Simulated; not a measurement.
# 2 structures of CaGa2: ranking of polymorphs by energy, by script

Which structure of CaGa2 is lowest? Aim: a ranking of polymorphs by energy, for 2 structures of CaGa2, run from a script.

Program: an electronic-structure code through its Python package. Level of theory: DFT r2SCAN, plane waves, PAW. These are calculated values, not measurements.

### Step 1. Starting point

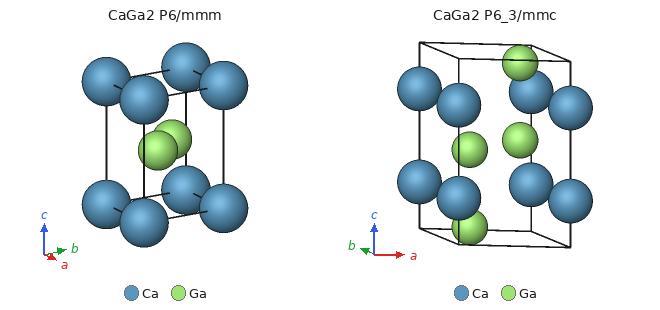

The starting structures, one conventional cell each, each at its own scale.

The script holds or builds the structure itself.

### Step 2. Script

Contents of caga2_polymorphs.py:

```python
import warnings

import dft as az
import numpy as np
import spglib


def compute(name, crystal):
    calc = (
        crystal.calculation()
        .functional("r2scan")
        .basis(620)
        .kpoints(spacing=0.27)
        .occupations("cold", width=0.1)
        .stress()
        .band_table()
    )
    calc = calc.relax(force_tolerance=0.01, max_steps=60, cell=True)
    return calc.run()


def space_group(outcome):
    sites = outcome.report["lattice"]["sites"]
    kinds = sorted({site["symbol"] for site in sites})
    cell = (outcome.lattice.cell_ang, [site["position_frac"] for site in sites], [kinds.index(site["symbol"]) for site in sites])
    return spglib.get_spacegroup(cell, symprec=0.01)


def volume_per_atom(outcome):
    return abs(np.linalg.det(outcome.lattice.cell_ang)) / len(outcome.lattice.sites)


def main() -> None:
    warnings.simplefilter("ignore", az.DeckWarning)

    phases = {}
    p6_mmm = (
        az.Lattice.from_parameters(4.238858, 4.238858, 4.416409, alpha=90.0, beta=90.0, gamma=120.0)
        .atom("Ca", (0.0, 0.0, 0.0))
        .atom("Ga", (1 / 3, 2 / 3, 0.5))
        .atom("Ga", (2 / 3, 1 / 3, 0.5))
    )
    phases["P6/mmm"] = p6_mmm
    p6_3_mmc = (
        az.Lattice.from_parameters(4.443262, 4.443262, 7.387664, alpha=90, beta=90, gamma=120)
        .space_group(194)
        .atom("Ca", (0.0, 0.0, 0.25))
        .atom("Ga", (1 / 3, 2 / 3, 0.042526))
    )
    phases["P6_3/mmc"] = p6_3_mmc

    done = {}
    for name, crystal in phases.items():
        done[name] = compute(name, crystal)
        print(f"{name}: {done[name].report['energy_sigma0_ev']:.4f} eV, {len(done[name].lattice.sites)} atoms")

    energy = {name: o.report["energy_sigma0_ev"] / len(o.lattice.sites) for name, o in done.items()}
    lowest = min(energy.values())
    rows = [(name, len(o.lattice.sites), 1000 * (energy[name] - lowest), space_group(o), volume_per_atom(o)) for name, o in done.items()]
    rows.sort(key=lambda row: row[2])
    print("     phase       atoms  dE (meV/atom)  space group  V (A^3/atom)")
    for row in rows:
        print(f"{str(row[0]):>10}  {row[1]:10d}  {row[2]:13.1f}  {str(row[3]):>11}  {row[4]:12.3f}")
    print("order:", " < ".join(row[0] for row in rows))


if __name__ == "__main__":
    main()
```

### Step 3. The calls as engine input

The package turns the script's settings into the engine's input (first run):

```yaml
crystal:
  lattice:
    a: 4.238858
    b: 4.238858
    c: 4.416409
    alpha: 90.0
    beta: 90.0
    gamma: 120.0
  atoms:
    - { symbol: Ca, position: [0.0, 0.0, 0.0] }
    - { symbol: Ga, position: [0.3333333333333333, 0.6666666666666666, 0.5] }
    - { symbol: Ga, position: [0.6666666666666666, 0.3333333333333333, 0.5] }
basis:
  ecutwfc: 620.0
kpoints:
  mp_grid:
    kspacing: 0.27
hamiltonian:
  xc: r2scan
scf:
  occupations:
    method: cold
    width: 0.1
relax:
  f_tol: 0.01
  max_steps: 60
  cell: {}
output:
  stress: true
  eigenvalues: true
```

### Step 4. The run

The run is started by

```
$ python caga2_polymorphs.py
```

The program printed:

```text
P6/mmm: -9403.9480 eV, 3 atoms
P6_3/mmc: -18808.0294 eV, 6 atoms
     phase       atoms  dE (meV/atom)  space group  V (A^3/atom)
  P6_3/mmc           6            0.0  P6_3/mmc (194)        20.953
    P6/mmm           3           22.2  P6/mmm (191)        22.969
order: P6_3/mmc < P6/mmm
```

Run time: 3.6 min. Hardware: 1 thread of Arm Neoverse V1, shared host; peak memory 1 GiB.

### Step 5. What changed from run to run

The engine's inputs for the other runs:

Run 2, against run 1:

```diff
@@ -3,3 +3,3 @@
-    a: 4.238858
-    b: 4.238858
-    c: 4.416409
+    a: 4.443262
+    b: 4.443262
+    c: 7.387664
@@ -8,0 +9 @@
+  space_group: 194
@@ -10,3 +11,2 @@
-    - { symbol: Ca, position: [0.0, 0.0, 0.0] }
-    - { symbol: Ga, position: [0.3333333333333333, 0.6666666666666666, 0.5] }
-    - { symbol: Ga, position: [0.6666666666666666, 0.3333333333333333, 0.5] }
+    - { symbol: Ca, position: [0.0, 0.0, 0.25] }
+    - { symbol: Ga, position: [0.3333333333333333, 0.6666666666666666, 0.042526] }
```

### Step 6. The runs side by side

The 2 runs, in the order started:

| run | system | space group at the end | energy from run 2 (meV/atom) | final volume (Å³/atom) | SCF cycles in all | CPU time (s) |
| --- | --- | --- | --- | --- | --- | --- |
| 1 | CaGa2 (3 atoms) | P6/mmm | 22.23 | 22.97 | 55 | 86 |
| 2 | CaGa2 (6 atoms) | P6_3/mmc | 0.00 | 20.95 | 28 | 130 |

Energies are extrapolated to zero smearing width, as in the script. 

### Step 7. How the relaxation of run 1 went

The steps of the relaxation:

```
step  energy from step 1 (eV/cell)  largest force component (eV/Å)  pressure (GPa)  volume (Å³)
   1                        0.0000                          0.0000           -0.16        68.72
   2                       -0.0013                          0.0000           -0.07        68.76
   3                        0.0259                          0.0000           -0.15        70.29
   4                       -0.0023                          0.0000           -0.01        68.84
   5                       -0.0021                          0.0000            0.01        69.02
   6                       -0.0025                          0.0000           -0.10        69.03
   7                       -0.0025                          0.0000            0.00        68.91
   8                       -0.0025                          0.0000            0.00        68.91
```

Step 1 is the start. Steps 3, 5 were tried and not accepted.

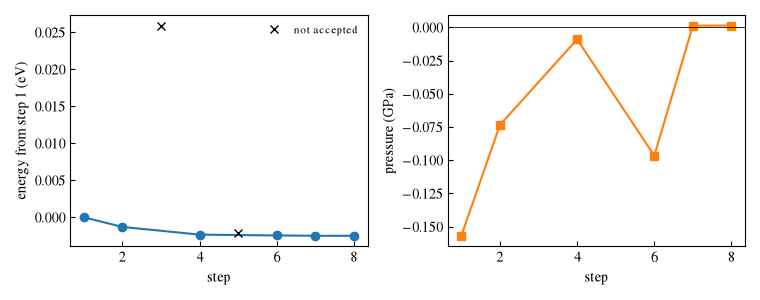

Energy and pressure along the relaxation.

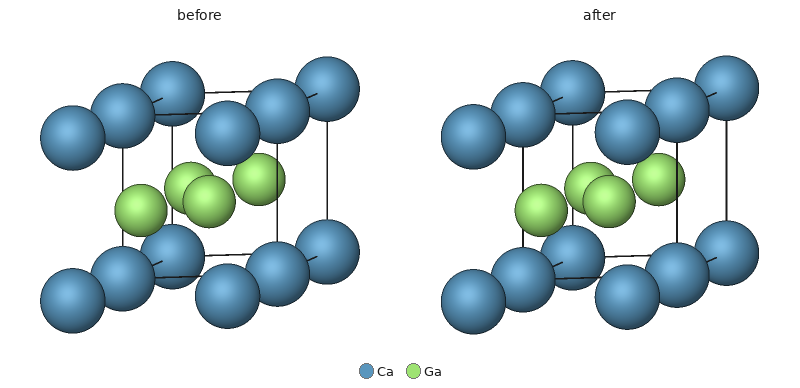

Before and after, at one scale. The change is too small to see at this scale.

|  | before | after | change |
| --- | --- | --- | --- |
| a (Å) | 4.239 | 4.217 | -0.5 % |
| b (Å) | 4.239 | 4.217 | -0.5 % |
| c (Å) | 4.416 | 4.473 | +1.3 % |
| volume (Å³/atom) | 22.91 | 22.97 | +0.3 % |
| shortest distance (Å) | 2.447 | 2.435 | -0.5 % |
| space group (0.01 Å) | P6/mmm | P6/mmm | same |

Forces and stress were held to the start's 24 operations: a distortion of lower symmetry was not tested.

### Step 8. How the relaxation of run 2 went

Relaxation path:

```csv
step,energy from step 1 (eV/cell),largest force component (eV/Å),pressure (GPa),volume (Å³)
1,0.0000,0.0378,-0.19,126.31
2,-0.0013,0.0102,0.09,125.63
3,-0.0016,0.0066,-0.04,125.72
4,-0.0017,0.0004,0.00,125.72
5,-0.0017,0.0004,0.00,125.72
```

Step 1 is the start.

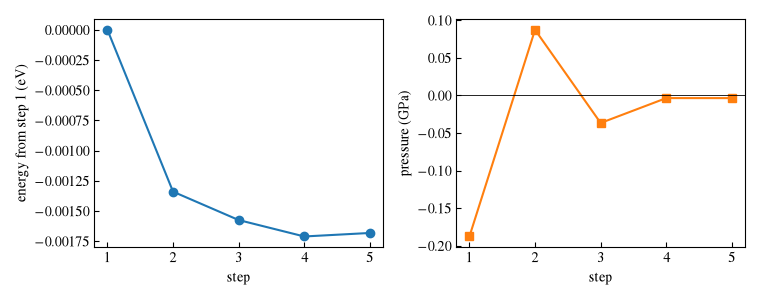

Energy and pressure along the relaxation.

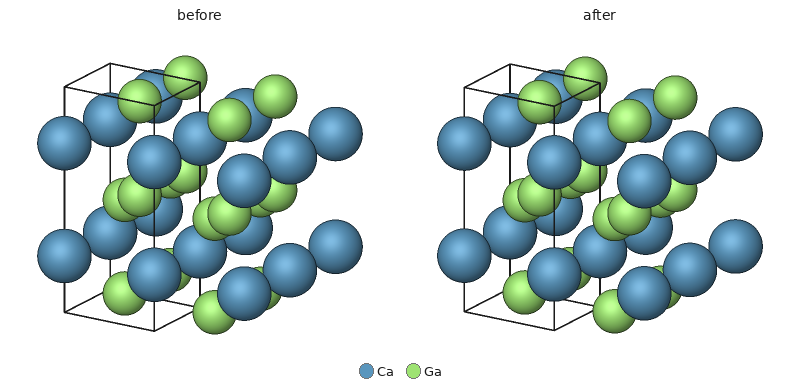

Before and after, at one scale. The change is too small to see at this scale.

|  | before | after | change |
| --- | --- | --- | --- |
| a (Å) | 4.443 | 4.446 | +0.1 % |
| b (Å) | 4.443 | 4.446 | +0.1 % |
| c (Å) | 7.388 | 7.344 | -0.6 % |
| volume (Å³/atom) | 21.05 | 20.95 | -0.5 % |
| shortest distance (Å) | 2.641 | 2.648 | +0.3 % |
| space group (0.01 Å) | P6_3/mmc | P6_3/mmc | same |

The run keeps the 24 symmetry operations of the start, so it could not have lowered the symmetry.

### Step 9. Summary of results

| quantity | value |
| --- | --- |
| runs compared | 2 |
| lowest | run 2 (CaGa2 (6 atoms)) |
| next above it by | 22.2 meV/atom |
| moves of the relaxation of run 1 | 4 |
| energy gained in run 1 | 0.8 meV/atom |
| last largest force component of run 1 | 0.0000 eV/Å |
| relaxed conventional cell of run 1 | a = 4.217 Å, b = 4.217 Å, c = 4.473 Å, α = 90.00°, β = 90.00°, γ = 120.00° |
| space group at the end of run 1 | P6/mmm |
| moves of the relaxation of run 2 | 3 |
| energy gained in run 2 | 0.3 meV/atom |
| last largest force component of run 2 | 0.0004 eV/Å |
| relaxed conventional cell of run 2 | a = 4.446 Å, b = 4.446 Å, c = 7.344 Å, α = 90.00°, β = 90.00°, γ = 120.00° |
| space group at the end of run 2 | P6_3/mmc |

**Reading.** By space group at the end of each run: P6_3/mmc (+0 meV an atom, 21.0 Å³) and P6/mmm (+22 meV an atom, 23.0 Å³). In run 1, over 4 moves the cell grew by 0.3 % in volume, and the space group stayed P6/mmm. In run 2, over 3 moves the cell shrank by 0.5 % in volume, and the space group stayed P6_3/mmc. Absolute energies stand on the zero of these potentials, so only differences at equal settings mean something. The cells come from databases of deposited and of computed structures, and not all need be stable phases. The ranking holds among these structures alone, at zero temperature; the ground state may be another structure. Differences under a few tens of meV an atom lie within the error of mesh and functional.
